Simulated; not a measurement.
# FH₄O₂Si₂ radical: a spread of methods and bases, part 2 of 2

Gaussian basis; the settings change from run to run. Earlier steps stand in the parts before.

### 7 PBE0/def2-SVPD

Options: restricted open-shell orbitals, D3(BJ) with three-body dispersion, the search for lower states set to light.

Contents of in.yaml:

```yaml
crystal:
  periodic: [false, false, false]
  atoms:
    - {symbol: O, position_ang: [-1.438863, 1.169783, -0.096237]}
    - {symbol: Si, position_ang: [0.216521, 1.338778, 0.007541]}
    - {symbol: Si, position_ang: [0.887158, -0.897855, 0.258860]}
    - {symbol: O, position_ang: [-0.436730, -1.676979, 0.816462]}
    - {symbol: F, position_ang: [1.372959, -1.514415, -1.137393]}
    - {symbol: H, position_ang: [-1.946242, 1.899862, -0.455392]}
    - {symbol: H, position_ang: [0.730561, 2.083458, -1.185637]}
    - {symbol: H, position_ang: [1.988639, -1.144258, 1.212634]}
    - {symbol: H, position_ang: [-1.285402, -1.304573, 0.562063]}
basis:
  gaussian: {orbitals: def2-SVPD}
magnetization: {spin_polarized: false, initial_magnetization: 1}
hamiltonian: {xc: {name: PBE0}, dispersion: d3bjatm}
scf: {lower_state_search: light}
```

Run with:

```
> dft run in.yaml --threads 2 --pin off --events-out ev --progress --plain --max-ram 20480MiB --backend cpu
```

Output:

```text
Functional definition: PBE0
  name "PBE0"
  cite "Adamo & Barone, J. Chem. Phys. 110, 6158 (1999) doi:10.1063/1.478522"
  cite "Perdew, Burke & Ernzerhof, Phys. Rev. Lett. 77, 3865 (1996) doi:10.1103/PhysRevLett.77.3865"
  parent pbe
  parameter a = 0.25
  parameter kappa = 0.804
  parameter beta = 0.06672455060314922
  exchange = (1 - a)*pbe_x(kappa = kappa, mu = beta*pi^2/3) + a*exact_x
  correlation = pbe_c(beta = beta)
1301 factors; their error is unknown
mean field evaluation 1: about -22601.2902 eV, gradient 7.3e1 eV
mean field evaluation 2: about -22571.7040 eV, gradient 1.4e2 eV
mean field evaluation 4: about -22610.3710 eV, gradient 8.4e0 eV
mean field evaluation 8: about -22610.4879 eV, gradient 2.1e-1 eV
mean field evaluation 16: about -22610.6513 eV, gradient 8.1e-5 eV
mean field -22610.65133074 eV, -830.9261103547 hartree, gradient 8.1e-5 eV, S^2 0.750000; 0 other end points of the search recorded, 0 dependent functions left out
reference -22610.65137131 eV, -830.9261118456 hartree; 29, 28 occupied and 120, 121 virtual orbitals, 1301 factors
Total energy: -22610.82836039 eV, -830.9326160745 hartree
```

Wall time 4.2 s (2 threads of AMD EPYC 7R13, shared host).

### 8 HSE06/aug-cc-pVDZ

This run has D4 dispersion, the search for lower states set to off.

Edit in.yaml of step 7 so:

```diff
@@ -13,5 +13,6 @@
 basis:
-  gaussian: {orbitals: def2-SVPD}
-magnetization: {spin_polarized: false, initial_magnetization: 1}
-hamiltonian: {xc: {name: PBE0}, dispersion: d3bjatm}
-scf: {lower_state_search: light}
+  gaussian: {orbitals: aug-cc-pVDZ}
+magnetization: {spin_polarized: true, initial_magnetization: 1}
+hamiltonian: {xc: {name: HSE06}, dispersion: d4}
+scf: {lower_state_search: off}
+output: {forces: true}
```

The command is unchanged.

Output:

```text
Functional definition: HSE06
  name "HSE06"
  cite "Heyd, Scuseria & Ernzerhof, J. Chem. Phys. 118, 8207 (2003) doi:10.1063/1.1564060"
  cite "Krukau, Vydrov, Izmaylov & Scuseria, J. Chem. Phys. 125, 224106 (2006) doi:10.1063/1.2404663"
  cite "Heyd & Scuseria, J. Chem. Phys. 120, 7274 (2004) doi:10.1063/1.1668634"
  cite "Ernzerhof & Perdew, J. Chem. Phys. 109, 3313 (1998) doi:10.1063/1.476928"
  cite "Perdew, Burke & Ernzerhof, Phys. Rev. Lett. 77, 3865 (1996) doi:10.1103/PhysRevLett.77.3865"
  parent pbe
  parameter a = 0.25
  parameter omega = 0.11/bohr
  # The whole range is PBE's own exchange, as in plane waves. The composition of these papers is wPBEh.
  exchange = pbe_x - a*pbe_x_sr(omega) + a*exact_x_sr(omega)
  correlation = pbe_c
these checks for a lower state are left out or cut short: stability, starts, cluster_reference, orbital_swaps, neighbouring_geometries, increment
1539 factors; integrals over basis functions are off by at most 7.1e-4 eV
197 factors; integrals over basis functions are off by at most 8.4e-7 eV
mean field evaluation 1: about -22610.4355 eV, gradient 5.4e1 eV
mean field evaluation 2: about -22576.0246 eV, gradient 1.1e2 eV
mean field evaluation 4: about -22620.1991 eV, gradient 6.9e0 eV
mean field evaluation 8: about -22620.4519 eV, gradient 1.9e-1 eV
mean field evaluation 16: about -22620.4520 eV, gradient 1.8e-4 eV
mean field -22620.45201025 eV, -831.2862786836 hartree, gradient 8.7e-6 eV, S^2 0.753597; 0 other end points of the search recorded, 0 dependent functions left out
the calculation of the forces begins
reference -22620.45209741 eV, -831.2862818868 hartree; 29, 28 occupied and 130, 131 virtual orbitals, 1539 factors
Total energy: -22620.61912796 eV, -831.2924201461 hartree
Atom 0 at    -1.438863     1.169783    -0.096237 Å, force    -1.181883    -0.210642    -0.047089 eV/Å
Atom 1 at     0.216521     1.338778     0.007541 Å, force     1.153102     0.143229     0.209853 eV/Å
Atom 2 at     0.887158    -0.897855     0.258860 Å, force     0.508802     1.236559     0.808626 eV/Å
Atom 3 at    -0.436730    -1.676979     0.816462 Å, force    -1.028937    -0.712819     0.483058 eV/Å
Atom 4 at     1.372959    -1.514415    -1.137393 Å, force     0.458973    -0.614613    -1.381733 eV/Å
Atom 5 at    -1.946242     1.899862    -0.455392 Å, force    -0.053213     0.075912    -0.034235 eV/Å
Atom 6 at     0.730561     2.083458    -1.185637 Å, force     0.064905     0.095957    -0.152363 eV/Å
Atom 7 at     1.988639    -1.144258     1.212634 Å, force     0.156311    -0.044748     0.138514 eV/Å
Atom 8 at    -1.285402    -1.304573     0.562063 Å, force    -0.078059     0.031165    -0.024631 eV/Å
Dipole moment:    -0.288653     0.533325    -0.030466 e Å
Checks for a lower state left out: stability, starts, cluster_reference, orbital_swaps, neighbouring_geometries, increment
```

It took 5 s on 2 threads of AMD EPYC 7R13, shared host.

Largest force 1.580 eV/Å, dipole 2.92 D, ⟨S²⟩ 0.754.

### 9 wB97/def2-SVPD

This run has charge +1, multiplicity 1.

Edit in.yaml of step 8 so:

```diff
@@ -13,6 +13,5 @@
 basis:
-  gaussian: {orbitals: aug-cc-pVDZ}
-magnetization: {spin_polarized: true, initial_magnetization: 1}
-hamiltonian: {xc: {name: HSE06}, dispersion: d4}
-scf: {lower_state_search: off}
+  gaussian: {orbitals: def2-SVPD}
+total_charge: 1
+hamiltonian: {xc: {name: wB97}}
 output: {forces: true}
```

The command is unchanged.

Output:

```text
Functional definition: wB97
  name "wB97"
  cite "Chai & Head-Gordon, J. Chem. Phys. 128, 084106 (2008) doi:10.1063/1.2834918"
  cite "Becke, J. Chem. Phys. 107, 8554 (1997) doi:10.1063/1.475007"
  parameter omega = 0.4/bohr
  parameter cx1 = 1.13116
  parameter cx2 = -2.74915
  parameter cx3 = 12.0900
  parameter cx4 = -5.71642
  parameter css1 = -2.55352
  parameter css2 = 11.8926
  parameter css3 = -26.9452
  parameter css4 = 17.0927
  parameter cos1 = 3.99051
  parameter cos2 = -17.0066
  parameter cos3 = 1.07292
  parameter cos4 = 8.88211
  # The coefficients of nought are those of the uniform gas.
  exchange = spin_sum(e_x_unif_sr(omega)*poly(b97_u_x, 1, cx1, cx2, cx3, cx4)) + exact_x_lr(omega)
  correlation = spin_sum(e_c_pw_same_spin*poly(b97_u_same, 1, css1, css2, css3, css4))
      + integral(e_c_pw_opposite_spin*poly(b97_u_opposite, 1, cos1, cos2, cos3, cos4))
1267 factors; their error is unknown
673 factors; integrals over basis functions are off by at most 3.9e-5 eV
mean field evaluation 1: about -22597.5025 eV, gradient 9.8e1 eV
mean field evaluation 2: about -22580.8797 eV, gradient 1.4e2 eV
mean field evaluation 4: about -22614.4758 eV, gradient 5.7e0 eV
mean field evaluation 8: about -22614.5331 eV, gradient 7.8e-2 eV
mean field evaluation 16: about -22614.4919 eV, gradient 2.8e-4 eV
mean field -22614.49189187 eV, -831.0672483732 hartree, gradient 8.6e-5 eV, S^2 0.000000; 0 other end points of the search recorded, 0 dependent functions left out
the calculation of the forces begins
reference -22614.49187622 eV, -831.0672477979 hartree; 28, 28 occupied and 121, 121 virtual orbitals, 1267 factors
Total energy: -22614.49187622 eV, -831.0672477979 hartree
Atom 0 at    -1.438863     1.169783    -0.096237 Å, force     1.694478     0.452792     0.820689 eV/Å
Atom 1 at     0.216521     1.338778     0.007541 Å, force    -1.391148    -0.999313    -2.252329 eV/Å
Atom 2 at     0.887158    -0.897855     0.258860 Å, force     1.152023    -2.034153     2.170797 eV/Å
Atom 3 at    -0.436730    -1.676979     0.816462 Å, force    -0.266602     0.766732    -0.196412 eV/Å
Atom 4 at     1.372959    -1.514415    -1.137393 Å, force    -0.050447     0.645770    -0.927761 eV/Å
Atom 5 at    -1.946242     1.899862    -0.455392 Å, force    -0.637698     0.293529    -0.327850 eV/Å
Atom 6 at     0.730561     2.083458    -1.185637 Å, force     0.017232     0.814173     0.690229 eV/Å
Atom 7 at     1.988639    -1.144258     1.212634 Å, force     0.004990     0.392338    -0.072089 eV/Å
Atom 8 at    -1.285402    -1.304573     0.562063 Å, force    -0.522827    -0.331869     0.094726 eV/Å
Dipole moment:    -0.224370     1.683859     0.118129 e Å
```

Run time: 6 s. Hardware: 2 threads of AMD EPYC 7R13, shared host.

Largest force 3.190 eV/Å.

### 10 B3LYP5/pcseg-2

This run has restricted open-shell orbitals, the search for lower states set to off.

Edit in.yaml of step 9 so:

```diff
@@ -13,5 +13,6 @@
 basis:
-  gaussian: {orbitals: def2-SVPD}
-total_charge: 1
-hamiltonian: {xc: {name: wB97}}
+  gaussian: {orbitals: pcseg-2}
+magnetization: {spin_polarized: false, initial_magnetization: 1}
+hamiltonian: {xc: {name: B3LYP5}}
+scf: {lower_state_search: off}
 output: {forces: true}
```

Launched as before.

Output:

```text
Functional definition: B3LYP5
  name "B3LYP5"
  cite "Stephens, Devlin, Chabalowski & Frisch, J. Phys. Chem. 98, 11623 (1994) doi:10.1021/j100096a001"
  cite "Becke, Phys. Rev. A 38, 3098 (1988) doi:10.1103/PhysRevA.38.3098"
  cite "Lee, Yang & Parr, Phys. Rev. B 37, 785 (1988) doi:10.1103/PhysRevB.37.785"
  cite "Vosko, Wilk & Nusair, Can. J. Phys. 58, 1200 (1980) doi:10.1139/p80-159"
  parameter a0 = 0.2
  parameter ax = 0.72
  parameter ac = 0.81
  exchange = (1 - a0 - ax)*slater_x + ax*b88_x + a0*exact_x
  correlation = (1 - ac)*vwn5_c + ac*lyp_c
these checks for a lower state are left out or cut short: stability, starts, cluster_reference, orbital_swaps, neighbouring_geometries, increment
1237 factors; their error is unknown
mean field evaluation 1: about -22622.2946 eV, gradient 8.4e1 eV
mean field evaluation 2: about -22579.3215 eV, gradient 1.6e2 eV
mean field evaluation 4: about -22633.2838 eV, gradient 1.2e1 eV
mean field evaluation 8: about -22633.4782 eV, gradient 6.7e-2 eV
mean field evaluation 16: about -22633.5423 eV, gradient 7.3e-4 eV
mean field -22633.54230765 eV, -831.7673382401 hartree, gradient 8.3e-6 eV, S^2 0.750000; 0 other end points of the search recorded, 0 dependent functions left out
the calculation of the forces begins
reference -22633.54259466 eV, -831.7673487876 hartree; 29, 28 occupied and 185, 186 virtual orbitals, 1237 factors
Total energy: -22633.54259466 eV, -831.7673487876 hartree
Atom 0 at    -1.438863     1.169783    -0.096237 Å, force    -0.111038     0.038378    -0.037343 eV/Å
Atom 1 at     0.216521     1.338778     0.007541 Å, force     0.192635     0.160985     0.000785 eV/Å
Atom 2 at     0.887158    -0.897855     0.258860 Å, force     0.185046    -0.004733     0.189456 eV/Å
Atom 3 at    -0.436730    -1.676979     0.816462 Å, force    -0.108930    -0.046316     0.024199 eV/Å
Atom 4 at     1.372959    -1.514415    -1.137393 Å, force     0.064215    -0.072513    -0.162442 eV/Å
Atom 5 at    -1.946242     1.899862    -0.455392 Å, force    -0.080558    -0.007428    -0.005140 eV/Å
Atom 6 at     0.730561     2.083458    -1.185637 Å, force    -0.022277    -0.029484     0.024489 eV/Å
Atom 7 at     1.988639    -1.144258     1.212634 Å, force    -0.059593     0.016684    -0.062470 eV/Å
Atom 8 at    -1.285402    -1.304573     0.562063 Å, force    -0.059500    -0.055573     0.028467 eV/Å
Dipole moment:    -0.273754     0.565048    -0.023600 e Å
Checks for a lower state left out: stability, starts, cluster_reference, orbital_swaps, neighbouring_geometries, increment
```

Wall time 4.6 s (2 threads of AMD EPYC 7R13, shared host); peak memory 0.63 GiB.

Largest force 0.265 eV/Å, dipole 3.02 D.

### 11 All runs side by side

| level | charge | multiplicity | geometry | functions | energy (eV) | time |
| --- | --- | --- | --- | --- | --- | --- |
| wB97M-V/ANO-RCC-VTZP | 0 | 2 | relaxed | 214 | -22673.265 | 41 s |
| B97/def2-SVPD | 0 | 2 | relaxed | 149 | -22619.686 | 9.6 s |
| PBEsol/def2-mTZVP | 0 | 2 | scaled | 123 | -22569.070 | 2.3 s |
| SPW92/def2-mTZVP | 0 | 2 | relaxed | 123 | -22526.941 | 3.4 s |
| wB97M-V/cc-pVTZ-DK | 0 | 2 | relaxed | 214 | -22672.308 | 17 s |
| PBE0/def2-SVPD | 0 | 2 | relaxed | 149 | -22610.828 | 4.2 s |
| HSE06/aug-cc-pVDZ | 0 | 2 | relaxed | 159 | -22620.619 | 5 s |
| wB97/def2-SVPD | 1 | 1 | relaxed | 149 | -22614.492 | 6 s |
| B3LYP5/pcseg-2 | 0 | 2 | relaxed | 214 | -22633.543 | 4.6 s |

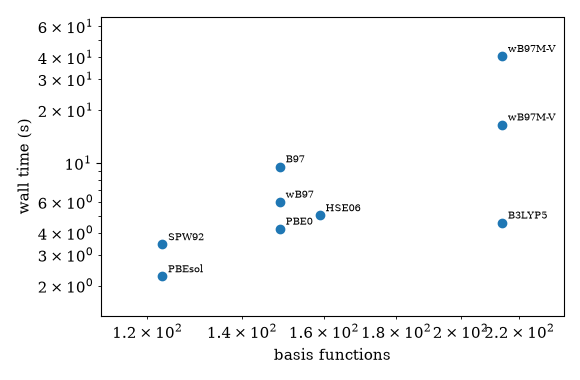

Wall time against the number of basis functions (shared host).

### 12 Results

This closing draws on all 2 parts.

| quantity | value |
| --- | --- |
| runs | 9 |
| quickest | PBEsol/def2-mTZVP, 2.3 s |
| slowest | wB97M-V/ANO-RCC-VTZP, 41 s |
| spread of total energies, same state and geometry | 146.3 eV |
| dipole, same state and geometry | 2.92 to 3.02 D |

Run time spans a factor of 18, from PBEsol/def2-mTZVP to wB97M-V/ANO-RCC-VTZP. The jobs differ in tasks and options as well as level. The totals spread over 146 eV; they can't be compared across methods or bases. Some of these runs are scalar-relativistic and others not, which shifts the totals of all-electron atoms past neon by eV; core potentials, where a basis has them, take the core out of the total altogether. At the PBE0-D4/def2-TZVP geometry and in the same state, runs without warnings or point charges leave forces up to 1.61 eV/Å (B97/def2-SVPD). At that geometry and state the dipole changes by 3 % between the lowest and highest value.
